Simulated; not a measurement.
# LaPt2 (Fd-3m): phonon-mediated transition temperature, part 2 of 2

What Tc do the phonons of LaPt2 (Fd-3m) give, and how does it depend on μ*? The cell shown first is a relaxed one, from steps not shown here.

DFT PBEsol, scalar-relativistic, plane waves, PAW; PAW set soft_1.

So far, log mean phonon energy ħω_log (meV): step 2 (resistivity: q 2×2×2, k 6×6×6, scattering 8×8×8) 10.1.

## Step 3: Resistivity: scattering mesh 12×12×12

The next rung changes the scattering mesh, which samples the Fermi surface.

File input.yaml:

```yaml
crystal:
  lattice:
    - [0.0, 3.8726465488, 3.8726465488]
    - [3.8726465488, 0.0, 3.8726465488]
    - [3.8726465488, 3.8726465488, 0.0]
  atoms:
    - { symbol: La, position: [0.0, 0.0, 0.0] }
    - { symbol: La, position: [0.25, 0.25, 0.25] }
    - { symbol: Pt, position: [0.625, 0.625, 0.625] }
    - { symbol: Pt, position: [0.125, 0.625, 0.625] }
    - { symbol: Pt, position: [0.625, 0.625, 0.125] }
    - { symbol: Pt, position: [0.625, 0.125, 0.625] }
kpoints:
  mp_grid: { grid: [6, 6, 6] }
hamiltonian:
  xc: pbesol
  pseudopotentials: { kind: paw, paw: { folder: soft_1 }, xc_functional: pbe }
scf:
  occupations: { method: methfessel_paxton, width: 0.2 }
output:
  eigenvalues: true
phonons:
  method: dfpt
  qmesh: [2, 2, 2]
  temperatures: { t_max: 1000, t_step: 50 }
  qpath:
    path:
      - [[0.0, 0.0, 0.0], [0.5, 0.0, 0.5], [0.625, 0.25, 0.625]]
      - [[0.375, 0.375, 0.75], [0.0, 0.0, 0.0], [0.5, 0.5, 0.5], [0.5, 0.25, 0.75], [0.5, 0.0, 0.5]]
    npoints: 10
  electrical_resistivity:
    mesh: [12, 12, 12]
    temperatures: [20.0, 50.0, 80.0, 100.0, 150.0, 200.0, 273.0, 300.0, 400.0, 500.0, 600.0, 800.0]
  superconductivity: { mesh: [12, 12, 12] }
```

The run is started by

```sh
$ dft run input.yaml --threads 8 --pin off --max-ram 20480MiB --backend cpu --events-out ev --progress --plain --runs-dir out
```

Numbers of over 12 decimals in the logs are rounded to 6 here.

The program printed:

```text
[...]
Crystal: 6 atoms, lattice volume = 116.159 Å³
Basis set: ecut = 420 eV, 2229 PW (Γ), exchange–correlation on 80×80×80 points (8 copies of the dense FFT grid, shifted against one another)
Bands: 57, of which v1, the nominal top of the filled ones, is band 47 counted from 1 (46 counted from 0)
Symmetry: 48 space group operations
k-points: 16 of 216
[...]
SCF iter   1: F=—  HF=-61913.324580 eV  |F-HF|=—  |Δ(HF+E_count)|=         —  Δρ=6.94e-1  dr2=1.23e3  ethr=3.10e-3  ⟨swp⟩=4.2  Hψ=7160  notcnv=0
[...]
SCF iter  14: F=-61870.916265 eV  HF=-61870.916265 eV  |F-HF|=2.91e-11  |Δ(HF+E_count)|=  7.28e-12  S|Δr|=    0.00e0  Δρ=1.71e-8  dr2=4.23e-13  ethr=1.00e-12  ⟨swp⟩=12.6  Hψ=5824  notcnv=0
SCF 1 converged in 14 iterations: F = -61870.916265 eV  dr2 = 4.23e-13
[...]
SCF iter   3: F=-61870.916265 eV  HF=-61870.916265 eV  |F-HF|=7.28e-12  |Δ(HF+E_count)|=    0.00e0  S|Δr|=    0.00e0  Δρ=4.00e-8  dr2=2.64e-12  ethr=1.00e-12  ⟨swp⟩=1.1  Hψ=1891  notcnv=0
SCF 2 converged in 3 iterations: F = -61870.916265 eV  dr2 = 2.64e-12
[...]
NSCF: frozen V_eff on 16 k-points
[...]
Bands: 67, of which v1, the nominal top of the filled ones, is band 47 counted from 1 (46 counted from 0)
SCF iter   1: F=—  HF=-61913.324580 eV  |F-HF|=—  |Δ(HF+E_count)|=         —  Δρ=6.94e-1  dr2=1.23e3  ethr=3.10e-3  ⟨swp⟩=4.2  Hψ=3706  notcnv=0
[...]
SCF iter  14: F=-61870.916265 eV  HF=-61870.916265 eV  |F-HF|=1.46e-11  |Δ(HF+E_count)|=  7.28e-12  S|Δr|=    0.00e0  Δρ=1.67e-8  dr2=3.94e-13  ethr=1.00e-12  ⟨swp⟩=3.8  Hψ=2385  notcnv=0
SCF 3 converged in 14 iterations: F = -61870.916265 eV  dr2 = 3.94e-13
[...]
SCF converged after 14 iterations
[...]
Free energy (F): -61870.916265 eV
[...]
Internal energy: -61870.918078 eV  (E = F + TS)
E sigma→0 (E₀):  -61870.916718 eV
Entropy (-TS):   0.001814 eV (0.302 meV/atom)
Fermi energy:    19.487902 eV
[...]
--- Band table (eV; the first three rows and the last of 16) ---
  k-point 0: bands = [... 43 lower, 17.8716, 19.5073, 19.5073, 19.5073, 19.5953, 19.6584, 19.6584, 19.6584, ... 16 higher]
  k-point 1: bands = [... 43 lower, 18.1414, 18.3969, 19.0530, 19.0530, 19.1641, 19.6582, 20.2084, 20.2084, ... 16 higher]
  k-point 2: bands = [... 43 lower, 17.7377, 17.7377, 19.2786, 19.5407, 19.5407, 19.6580, 20.4486, 20.4486, ... 16 higher]
  k-point 15: bands = [... 43 lower, 17.1611, 17.8460, 17.8460, 19.5736, 19.5736, 20.6383, 20.6383, 20.9932, ... 16 higher]
[...]
ASR residual: 6.951e-6 → 0.000e0 eV/Å²; symmetrization residual: 1.930e-7 eV/Å²
  ASR residual per site (eV/Å²): 1.48e-6 1.48e-6 6.95e-6 6.95e-6 6.95e-6 6.95e-6
[...]
--- Phonons (arbitrary-q DFPT): 3 irreducible q on the 2×2×2 mesh ---
[...]
interpolated dispersion: 62 rows × 18 modes
[...]
--- Electrical resistivity: potentials and phonons of a 2×2×2 supercell ---
[...]
at the Fermi level of each mesh (of a tensor a third of its trace):
[...]
12×12×12                     0.9211              2.9498    0.1968    0.2039          10.223
          6×6×6                     0.6864              2.5196    0.1491    0.1522          10.386
          3×3×3                     2.0715              1.4617    0.5818    0.5395          12.042
  resistivity on the deck's mesh, µΩ·cm:
[...]
20.00     1.6643e-1              no     1.6643e-1     1.6643e-1     1.6643e-1       2.7510e-1         1.6615e-1
     50.00      2.6125e0              no      2.6125e0      2.6125e0      2.6125e0        2.8915e0          2.5228e0
     80.00      5.8838e0              no      5.8838e0      5.8838e0      5.8838e0        6.0988e0          5.6800e0
    100.00      8.0207e0              no      8.0207e0      8.0207e0      8.0207e0        8.2125e0          7.7449e0
    150.00      1.3143e1              no      1.3143e1      1.3143e1      1.3143e1        1.3375e1          1.2697e1
    200.00      1.8126e1              no      1.8126e1      1.8126e1      1.8126e1        1.8492e1          1.7518e1
    273.00      2.5391e1              no      2.5391e1      2.5391e1      2.5391e1        2.6082e1          2.4552e1
    300.00      2.8096e1              no      2.8096e1      2.8096e1      2.8096e1        2.8953e1          2.7173e1
    400.00      3.8239e1              no      3.8239e1      3.8239e1      3.8239e1        3.9985e1          3.7013e1
    500.00      4.8580e1              no      4.8580e1      4.8580e1      4.8580e1        5.1719e1          4.7069e1
    600.00      5.9109e1              no      5.9109e1      5.9109e1      5.9109e1        6.4197e1          5.7325e1
    800.00      8.0754e1              no      8.0754e1      8.0754e1      8.0754e1        9.1192e1          7.8478e1
[...]
vibrations of 8 cells: unjudged by the run; compare a larger repeat
[...]
--- Superconductivity: potentials and phonons of a 2×2×2 supercell ---
           mesh         λ    ħω_log (meV)  μ* declared at (meV)
       12×12×12    0.1968          10.223               11.703
          6×6×6    0.1491          10.386               11.795
          3×3×3    0.5818          12.042               13.061
  λ by the species' shares of the modes' patterns: La 0.0765, Pt 0.1203
[...]
0.08      0.001         0.001    none_found    none_found    none_found    none_found     none_found
      0.10      0.000         0.000    none_found    none_found    none_found    none_found     none_found
      0.12      0.000         0.000    none_found    none_found    none_found    none_found     none_found
      0.13      0.000         0.000    none_found    none_found    none_found    none_found     none_found
      0.14      0.000         0.000    none_found    none_found    none_found    none_found     none_found
      0.16      0.000         0.000    none_found    none_found    none_found    none_found     none_found
      0.20          -             -    none_found    none_found    none_found    none_found     none_found
  none_found: no transition down to 0.1 K
[...]
not converged in the mesh (λ): between neighbouring meshes, the two finest first, λ moves by 24.26 % and 290.24 % and the anisotropic transition temperature over the full bandwidth at μ* = 0.13 by nothing (neither mesh has one) and (not known); converged means that the two finest part by at most 2.00 % and 5.00 %
  vibrations of 8 cells: unjudged by the run; compare a larger repeat
[...]
```

The job ended after 7.2 min (8 threads of Arm Neoverse V1, shared host; peak memory 8.3 GiB; 54 min of CPU time).

This step gave:

```yaml
resistivity_at_300_k: 28.1 μΩ cm
coupling_constant_lambda: 0.1968
density_of_states_at_the_fermi_level: 0.9211 states/eV a spin and cell
log_mean_phonon_energy_omega_log: 10.22 meV
transport_coupling_constant_lambda_tr: 0.2039, 0.2039, 0.2039 (xx, yy, zz)
drude_plasma_energy: 2.95, 2.95, 2.95 eV (xx, yy, zz)
resistivity_times_mean_free_path: 26.62, 26.62, 26.62 × 10⁻¹⁶ Ω m² (xx, yy, zz)
second_moment_phonon_energy_omega: 11.70 meV
```

An empty cell: under 1 mK by a formula, or no transition down to the floor of the Eliashberg search. Transition temperatures:

```csv
μ*,McMillan Tc (K),Allen–Dynes Tc (K)
0.08,-,-
0.1,-,-
0.12,-,-
0.13,-,-
0.14,-,-
0.16,-,-
0.2,-,-
```

The Eliashberg function α²F has structure finer than the step of the table below, so its rows give means over 1 meV, whole bins alone (the curve runs from 0.101 to 25.7 meV). Peaks (meV: height): α²F 7.8: 0.281, 9.2: 0.0913, 11.6: 0.135, 17.0: 0.133, 18.4: 0.0574; α²F tr 7.8: 0.291, 9.2: 0.0957, 11.6: 0.136, 17.0: 0.164, 18.4: 0.0646.

Table of Eliashberg function α²F by phonon energy; means over each step:

```csv
phonon energy (meV),α²F,α²F tr
1,2.9e-5,9.5e-6
2,4.3e-4,2.5e-4
3,0.00117,0.00130
4,0.00306,0.00348
5,0.00725,0.00732
6,0.0271,0.0305
7,0.0588,0.0647
8,0.183,0.193
9,0.0746,0.0792
10,0.0505,0.0505
11,0.0932,0.0997
12,0.0997,0.0946
13,0.0798,0.0740
14,0.0523,0.0488
15,0.0574,0.0553
16,0.0676,0.0665
17,0.0684,0.0808
18,0.0318,0.0350
19,0.0430,0.0453
20,0.01000,0.00979
21,0.0243,0.0258
22,0.0181,0.0184
23,0.00898,0.00719
24,0.0123,0.0120
25,0.00436,0.00481
```

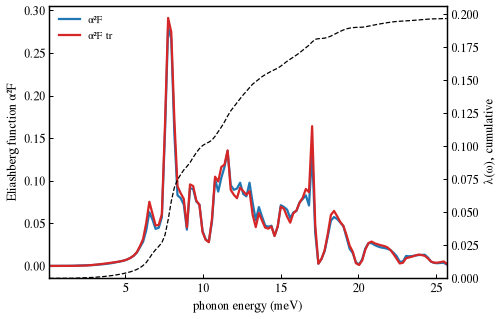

Eliashberg function α²F against phonon energy. The dashed line is the running λ.

The Eliashberg function α²F has structure finer than the step of the table below, so its rows give means over 1 meV, whole bins alone (the curve runs from 0.101 to 25.7 meV). Peaks (meV: height): α²F 7.8: 0.281, 9.2: 0.0913, 11.6: 0.135, 17.0: 0.133, 18.4: 0.0574; La 7.8: 0.145, 9.2: 0.0473, 10.8: 0.0456, 11.6: 0.0735, 17.0: 0.118; Pt 6.6: 0.052, 8.0: 0.174, 9.4: 0.0553, 11.2: 0.0641, 13.0: 0.0734, 18.4: 0.054, 20.9: 0.0249.

Eliashberg function α²F against phonon energy; means over each step:

```csv
phonon energy (meV),α²F,La,Pt
1,2.9e-5,0,2.9e-5
2,4.3e-4,1.2e-4,2.9e-4
3,0.00117,3.2e-4,8.5e-4
4,0.00306,8.6e-4,0.00220
5,0.00725,0.00202,0.00521
6,0.0271,0.00585,0.0212
7,0.0588,0.0228,0.0360
8,0.183,0.0733,0.110
9,0.0746,0.0235,0.0512
10,0.0505,0.0210,0.0294
11,0.0932,0.0407,0.0526
12,0.0997,0.0506,0.0491
13,0.0798,0.0244,0.0554
14,0.0523,0.0142,0.0381
15,0.0574,0.0277,0.0297
16,0.0676,0.0462,0.0213
17,0.0684,0.0570,0.0113
18,0.0318,0.00175,0.0300
19,0.0430,0.00295,0.0400
20,0.01000,5.3e-4,0.00946
21,0.0243,0.00154,0.0228
22,0.0181,4.6e-4,0.0176
23,0.00898,1.1e-4,0.00889
24,0.0123,8.9e-5,0.0123
25,0.00436,0,0.00436
```

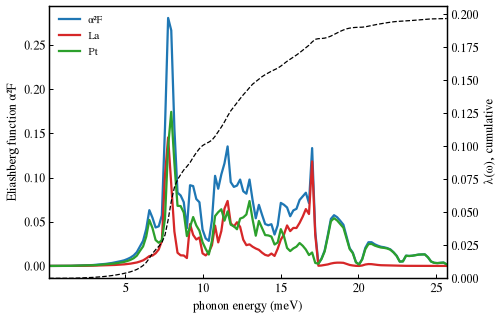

Eliashberg function α²F against phonon energy. The dashed line is the running λ.

## Step 4: Results

```json
{
  "meshes": "q 2×2×2, k 6×6×6, scattering 12×12×12",
  "coupling constant λ": "0.197",
  "log mean phonon energy ħω_log": "10.2 meV"
}
```

In the last run (PBEsol, q 2×2×2, k 6×6×6, scattering 12×12×12), with λ = 0.20 and ħω_log = 10.2 meV, Tc at μ* = 0.13 is under 1 mK by the formulas. Measured: transition temperature: 0.46 K (literature Tc; quoted in “Superconductivity in La3Pt4”, 2012, arxiv:1210.4624). At μ* = 0.13 the calculation finds no transition over 1 mK; λ may be underestimated on these meshes, μ* may be smaller, or the pairing may not be by phonons alone. In that run Allen and Dynes's formula gives no transition above 0.05 K at μ* = 0.10 or more. By the run's own test λ is not converged in the fine mesh: it moves by 24 % between the two finest, and by up to 8202 % in the other runs. The run's transport test calls it not converged in the mesh; ρ(300 K) moves by 21 % in the component that moves most. These meshes are coarse. Over the runs, λ takes the values 0.172 and 0.197, in the order shown. No spin–orbit coupling, which matters for Pt. μ* is a typed number, phonons are harmonic, and spin fluctuations are left out; with λ this near or under μ*(1 + 0.62 λ), the formulas give Tc only to its order of magnitude, or none.

[Logs are printed without paths, hosts, clocks, repeated set-up lines and the standing remarks that a program may print on its own settings, such as how far it seeks lower states.]

[Hosts, paths, dates, database ids (printed as entryN), source tags and the programs' standing remarks are cut or masked in the printed files.]
